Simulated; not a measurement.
# C₂H₇InS: single points with varied inputs

Aim: run C₂H₇InS under a spread of inputs, and see what each costs and gives.

Method: the settings change from run to run; program: unnamed code, Gaussian basis.

### 1 The molecule

The structure was relaxed beforehand with PBE0-D4 in a triple-zeta def2 set. In takes a core potential in def2 sets; no spin-orbit term is included.

11 atoms, charge 0, spin multiplicity 1.

Atoms are counted from 1 here; the program's logs count them from 0.

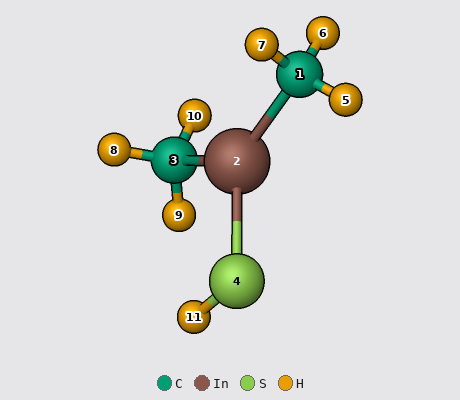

The geometry (carbon teal, indium brown, sulfur green, hydrogen amber); atoms are numbered from 1 in the order of the file.

### 2 wPBEh/def2-TZVP

This run has charge +1, multiplicity 2, atoms shaken by 0.03 Å, high accuracy, the search for lower states set to off.

Input file in.yaml:

```yaml
crystal:
  periodic: [false, false, false]
  atoms:
    - {symbol: C, position_ang: [-0.000608, 1.596257, -1.449891]}
    - {symbol: In, position_ang: [-0.236040, -0.136318, -0.219393]}
    - {symbol: C, position_ang: [0.753359, -0.576024, 1.765047]}
    - {symbol: S, position_ang: [-1.618288, -1.881686, -1.059673]}
    - {symbol: H, position_ang: [-0.970795, 1.688929, -2.015895]}
    - {symbol: H, position_ang: [0.154960, 2.482549, -0.894809]}
    - {symbol: H, position_ang: [0.776947, 1.419201, -2.161109]}
    - {symbol: H, position_ang: [1.553727, -1.157152, 1.577437]}
    - {symbol: H, position_ang: [-0.055902, -1.146477, 2.351235]}
    - {symbol: H, position_ang: [0.981183, 0.367582, 2.272224]}
    - {symbol: H, position_ang: [-1.419141, -2.684366, -0.002284]}
basis:
  gaussian: {orbitals: def2-TZVP}
total_charge: 1
magnetization: {spin_polarized: true, initial_magnetization: 1}
hamiltonian: {xc: {name: wPBEh}}
accuracy: high
scf: {lower_state_search: off}
output: {forces: true}
```

Run with:

```console
$ dft run in.yaml --threads 4 --pin off --events-out ev --progress --plain --max-ram 10444MiB
```

What it wrote, cut to the lines that bear on the results:

```text
Functional definition: wPBEh
  name "wPBEh"
  cite "Heyd, Scuseria & Ernzerhof, J. Chem. Phys. 118, 8207 (2003) doi:10.1063/1.1564060"
  cite "Krukau, Vydrov, Izmaylov & Scuseria, J. Chem. Phys. 125, 224106 (2006) doi:10.1063/1.2404663"
  cite "Heyd & Scuseria, J. Chem. Phys. 120, 7274 (2004) doi:10.1063/1.1668634"
  cite "Ernzerhof & Perdew, J. Chem. Phys. 109, 3313 (1998) doi:10.1063/1.476928"
  cite "Perdew, Burke & Ernzerhof, Phys. Rev. Lett. 77, 3865 (1996) doi:10.1103/PhysRevLett.77.3865"
  parent pbe
[...]
3656 factors; integrals over basis functions are off by at most 3.7e-8 eV
128 factors; integrals over basis functions are off by at most 1.3e-9 eV
[...]
mean field -18184.43113109 eV, -668.2655182175 hartree, gradient 3.1e-8 eV, S^2 0.765986; 0 other end points of the search recorded, 0 dependent functions left out
[...]
reference -18184.43113593 eV, -668.2655183954 hartree; 28, 27 occupied and 163, 164 virtual orbitals, 3656 factors
Total energy: -18184.43113593 eV, -668.2655183954 hartree
Atom 0 at    -0.000608     1.596257    -1.449891 Å, force    -1.707801     0.064521    -0.790454 eV/Å
Atom 1 at    -0.236040    -0.136318    -0.219393 Å, force    -0.168710     0.115534    -0.362673 eV/Å
Atom 2 at     0.753359    -0.576024     1.765047 Å, force    -3.592582     1.053858     2.598461 eV/Å
Atom 3 at    -1.618288    -1.881686    -1.059673 Å, force     0.228217    -0.329790     0.028749 eV/Å
Atom 4 at    -0.970795     1.688929    -2.015895 Å, force     0.733968    -0.281729     0.675254 eV/Å
Atom 5 at     0.154960     2.482549    -0.894809 Å, force     0.319589     0.880441     0.629621 eV/Å
Atom 6 at     0.776947     1.419201    -2.161109 Å, force     0.771381    -0.289201    -0.292754 eV/Å
Atom 7 at     1.553727    -1.157152     1.577437 Å, force     2.848924    -1.947830    -0.940448 eV/Å
Atom 8 at    -0.055902    -1.146477     2.351235 Å, force     0.935310     0.820430    -1.180297 eV/Å
Atom 9 at     0.981183     0.367582     2.272224 Å, force    -0.041508     0.009160    -0.515745 eV/Å
Atom 10 at    -1.419141    -2.684366    -0.002284 Å, force    -0.326789    -0.095393     0.150287 eV/Å
Dipole moment:     0.329455     0.150452     0.510312 e Å
Checks for a lower state left out: stability, starts, cluster_reference, orbital_swaps, neighbouring_geometries, increment
```

It took 10 s on 4 threads of INTEL XEON PLATINUM 8581C at 2.30GHz, shared host; peak memory 1.1 GiB.

Largest force 4.557 eV/Å, ⟨S²⟩ 0.766.

### 3 B97M-V/def2-TZVPD

Options: coordinates scaled by 0.92.

Input file in.yaml:

```yaml
crystal:
  periodic: [false, false, false]
  atoms:
    - {symbol: C, position_ang: [-0.027429, 1.452672, -1.354640]}
    - {symbol: In, position_ang: [-0.180034, -0.114884, -0.165036]}
    - {symbol: C, position_ang: [0.650053, -0.525725, 1.580070]}
    - {symbol: S, position_ang: [-1.507932, -1.695472, -0.974858]}
    - {symbol: H, position_ang: [-0.875063, 1.569073, -1.877684]}
    - {symbol: H, position_ang: [0.160426, 2.287746, -0.831734]}
    - {symbol: H, position_ang: [0.727090, 1.305553, -2.001399]}
    - {symbol: H, position_ang: [1.478339, -1.074249, 1.430462]}
    - {symbol: H, position_ang: [0.015070, -1.058497, 2.144896]}
    - {symbol: H, position_ang: [0.906089, 0.312942, 2.067177]}
    - {symbol: H, position_ang: [-1.346610, -2.459159, -0.017236]}
basis:
  gaussian: {orbitals: def2-TZVPD}
hamiltonian: {xc: {name: B97M-V}}
output: {forces: true}
```

The command is unchanged.

What it wrote, cut to the lines that bear on the results:

```text
Functional definition: B97M-V
  name "B97M-V"
  cite "Mardirossian & Head-Gordon, J. Chem. Phys. 142, 074111 (2015) doi:10.1063/1.4907719"
  cite "Becke, J. Chem. Phys. 107, 8554 (1997) doi:10.1063/1.475007"
  cite "Vydrov & Van Voorhis, J. Chem. Phys. 133, 244103 (2010) doi:10.1063/1.3521275"
  # Of w^i u^j: cxij and so on, Table III.
[...]
  gx(w, u) = cx00 + cx01*u + cx02*u^2 + (cx10 + cx11*u)*w
  gss(w, u) = css00 + css02*u^2 + css10*w + (css32*w^3 + css42*w^4)*u^2
  gos(w, u) = cos00 + cos01*u + cos03*u^3 + cos10*w + cos32*w^3*u^2
[...]
      + integral(e_c_pw_mod_opposite_spin*gos(b97_w_opposite, b97_u_opposite)) + vv10(b, c)
1429 factors; their error is unknown
[...]
mean field -18195.04935772 eV, -668.6557308487 hartree, gradient 5.8e-5 eV, S^2 0.000000; 0 other end points of the search recorded, 0 dependent functions left out
[...]
Atom 1 at    -0.180034    -0.114884    -0.165036 Å, force     0.349036     0.449550     0.238185 eV/Å
Atom 2 at     0.650053    -0.525725     1.580070 Å, force    -0.285099     0.224394    -0.400563 eV/Å
Atom 3 at    -1.507932    -1.695472    -0.974858 Å, force    -2.492809    -0.208626    -4.003747 eV/Å
Atom 4 at    -0.875063     1.569073    -1.877684 Å, force    -3.000283     0.522214    -1.961731 eV/Å
Atom 5 at     0.160426     2.287746    -0.831734 Å, force     0.694588     3.075080     1.755510 eV/Å
Atom 6 at     0.727090     1.305553    -2.001399 Å, force     2.682542    -0.415914    -2.367003 eV/Å
Atom 7 at     1.478339    -1.074249     1.430462 Å, force     2.983390    -1.969628    -0.418625 eV/Å
Atom 8 at     0.015070    -1.058497     2.144896 Å, force    -2.195162    -1.940265     2.131434 eV/Å
Atom 9 at     0.906089     0.312942     2.067177 Å, force     0.981191     2.933567     1.846969 eV/Å
Atom 10 at    -1.346610    -2.459159    -0.017236 Å, force     0.391216    -2.366591     2.784993 eV/Å
Dipole moment:     0.294780     0.241118     0.264891 e Å
```

Wall time 5.5 s (4 threads of INTEL XEON PLATINUM 8581C at 2.30GHz, shared host); peak memory 0.46 GiB.

Largest force 4.721 eV/Å, dipole 2.23 D.

### 4 B97/def2-mTZVP

This run has atoms shaken by 0.08 Å, high accuracy.

Input file in.yaml:

```yaml
crystal:
  periodic: [false, false, false]
  atoms:
    - {symbol: C, position_ang: [0.010255, 1.678163, -1.416910]}
    - {symbol: In, position_ang: [-0.205260, -0.159775, -0.149602]}
    - {symbol: C, position_ang: [0.606715, -0.526752, 1.597538]}
    - {symbol: S, position_ang: [-1.716401, -1.760786, -1.227667]}
    - {symbol: H, position_ang: [-0.948196, 1.656351, -2.070416]}
    - {symbol: H, position_ang: [0.059749, 2.570874, -0.950956]}
    - {symbol: H, position_ang: [0.711302, 1.425172, -2.126252]}
    - {symbol: H, position_ang: [1.498509, -1.136349, 1.611469]}
    - {symbol: H, position_ang: [-0.053243, -1.132327, 2.315186]}
    - {symbol: H, position_ang: [0.922117, 0.304002, 2.204879]}
    - {symbol: H, position_ang: [-1.508657, -2.788597, -0.149141]}
basis:
  gaussian: {orbitals: def2-mTZVP}
hamiltonian: {xc: {name: B97}}
accuracy: high
output: {forces: true}
```

Launched as before.

What it wrote, cut to the lines that bear on the results:

```text
Functional definition: B97
  name "B97"
  cite "Becke, J. Chem. Phys. 107, 8554 (1997) doi:10.1063/1.475007"
[...]
      + integral(e_c_pw_opposite_spin*poly(b97_u_opposite, cos0, cos1, cos2))
2504 factors; integrals over basis functions are off by at most 4.0e-9 eV
[...]
mean field -18196.50839685 eV, -668.7093495479 hartree, gradient 9.6e-8 eV, S^2 0.000000; 0 other end points of the search recorded, 0 dependent functions left out
[...]
reference -18196.50840030 eV, -668.7093496745 hartree; 28, 28 occupied and 89, 89 virtual orbitals, 2504 factors
Total energy: -18196.50840030 eV, -668.7093496745 hartree
Atom 0 at     0.010255     1.678163    -1.416910 Å, force    -4.171559    -3.828753    -1.179881 eV/Å
Atom 1 at    -0.205260    -0.159775    -0.149602 Å, force    -1.383442     1.560736    -3.430700 eV/Å
Atom 2 at     0.606715    -0.526752     1.597538 Å, force     0.507650    -2.113758     4.754669 eV/Å
Atom 3 at    -1.716401    -1.760786    -1.227667 Å, force     0.504315    -1.668976     1.923656 eV/Å
Atom 4 at    -0.948196     1.656351    -2.070416 Å, force     1.117375     0.241010     1.147108 eV/Å
Atom 5 at     0.059749     2.570874    -0.950956 Å, force     0.645160     2.935196     1.510843 eV/Å
Atom 6 at     0.711302     1.425172    -2.126252 Å, force     2.283450     0.004436    -1.388544 eV/Å
Atom 7 at     1.498509    -1.136349     1.611469 Å, force     0.516901    -0.428597    -0.544848 eV/Å
Atom 8 at    -0.053243    -1.132327     2.315186 Å, force     0.464018     0.760946    -1.011646 eV/Å
Atom 9 at     0.922117     0.304002     2.204879 Å, force    -0.078110     0.889654     0.044921 eV/Å
Atom 10 at    -1.508657    -2.788597    -0.149141 Å, force    -0.405758     1.648105    -1.825577 eV/Å
Dipole moment:     0.397312     0.148156     0.447019 e Å
```

Wall time 9.5 s (4 threads of INTEL XEON PLATINUM 8581C at 2.30GHz, shared host); peak memory 0.81 GiB.

Largest force 5.784 eV/Å, dipole 2.96 D.

### 5 SPW92/def2-mTZVPP

This run has charge +1, multiplicity 2, atoms shaken by 0.08 Å, relativity set to scalar, the search for lower states set to light.

Input file in.yaml:

```yaml
crystal:
  periodic: [false, false, false]
  atoms:
    - {symbol: C, position_ang: [-0.110947, 1.454608, -1.465176]}
    - {symbol: In, position_ang: [-0.194523, -0.098722, -0.184254]}
    - {symbol: C, position_ang: [0.693177, -0.551707, 1.711827]}
    - {symbol: S, position_ang: [-1.590459, -1.862691, -1.073144]}
    - {symbol: H, position_ang: [-0.986741, 1.902171, -2.157698]}
    - {symbol: H, position_ang: [0.136980, 2.439545, -0.867410]}
    - {symbol: H, position_ang: [0.778426, 1.375182, -2.169396]}
    - {symbol: H, position_ang: [1.681455, -1.351303, 1.604612]}
    - {symbol: H, position_ang: [0.106842, -0.997026, 2.256605]}
    - {symbol: H, position_ang: [0.883440, 0.445753, 2.341729]}
    - {symbol: H, position_ang: [-1.557276, -2.735266, -0.130277]}
basis:
  gaussian: {orbitals: def2-mTZVPP}
total_charge: 1
magnetization: {spin_polarized: true, initial_magnetization: 1}
hamiltonian: {xc: {name: SPW92}, pseudopotentials: {relativity: scalar}}
scf: {lower_state_search: light}
output: {forces: true}
```

Same command.

What it wrote, cut to the lines that bear on the results:

```text
Functional definition: SPW92
  name "SPW92"
  cite "Dirac, Proc. Camb. Phil. Soc. 26, 376 (1930) doi:10.1017/S0305004100016108"
  cite "Slater, Phys. Rev. 81, 385 (1951) doi:10.1103/PhysRev.81.385"
  cite "Perdew & Wang, Phys. Rev. B 45, 13244 (1992) doi:10.1103/PhysRevB.45.13244"
[...]
1386 factors; their error is unknown
[...]
mean field -18148.05881313 eV, -666.9288601864 hartree, gradient 1.5e-5 eV, S^2 0.751734; 8 other end points of the search recorded, 0 dependent functions left out
[...]
reference -18148.05885312 eV, -666.9288616559 hartree; 28, 27 occupied and 108, 109 virtual orbitals, 1386 factors
Total energy: -18148.05885312 eV, -666.9288616559 hartree
Relativity: scalar
Atom 0 at    -0.110947     1.454608    -1.465176 Å, force    -0.275767     4.621907    -1.947599 eV/Å
Atom 1 at    -0.194523    -0.098722    -0.184254 Å, force     0.320786    -0.058624     0.981570 eV/Å
Atom 2 at     0.693177    -0.551707     1.711827 Å, force     9.227619     4.282214    -4.260811 eV/Å
Atom 3 at    -1.590459    -1.862691    -1.073144 Å, force    -0.341337     0.672174    -2.242990 eV/Å
Atom 4 at    -0.986741     1.902171    -2.157698 Å, force     1.283810    -1.624464     1.494436 eV/Å
Atom 5 at     0.136980     2.439545    -0.867410 Å, force    -0.190762    -1.625888    -0.669482 eV/Å
Atom 6 at     0.778426     1.375182    -2.169396 Å, force    -0.560236    -0.300869     0.634086 eV/Å
Atom 7 at     1.681455    -1.351303     1.604612 Å, force    -2.397971     2.585488     0.093021 eV/Å
Atom 8 at     0.106842    -0.997026     2.256605 Å, force    -7.133877    -5.422620     5.711828 eV/Å
Atom 9 at     0.883440     0.445753     2.341729 Å, force     0.242254    -1.609547    -1.741409 eV/Å
Atom 10 at    -1.557276    -2.735266    -0.130277 Å, force    -0.174518    -1.519771     1.947350 eV/Å
Dipole moment:     0.009306    -0.165078     0.219502 e Å
```

Run time: 2.4 s. Hardware: 4 threads of INTEL XEON PLATINUM 8581C at 2.30GHz, shared host; peak memory 0.38 GiB.

Largest force 11.029 eV/Å, ⟨S²⟩ 0.752.

[end of part 1 of 2]

Hardware for the timed runs behind this: 4 threads of Intel Xeon Platinum 8581C. The machines were shared with other jobs. The program was a development build.
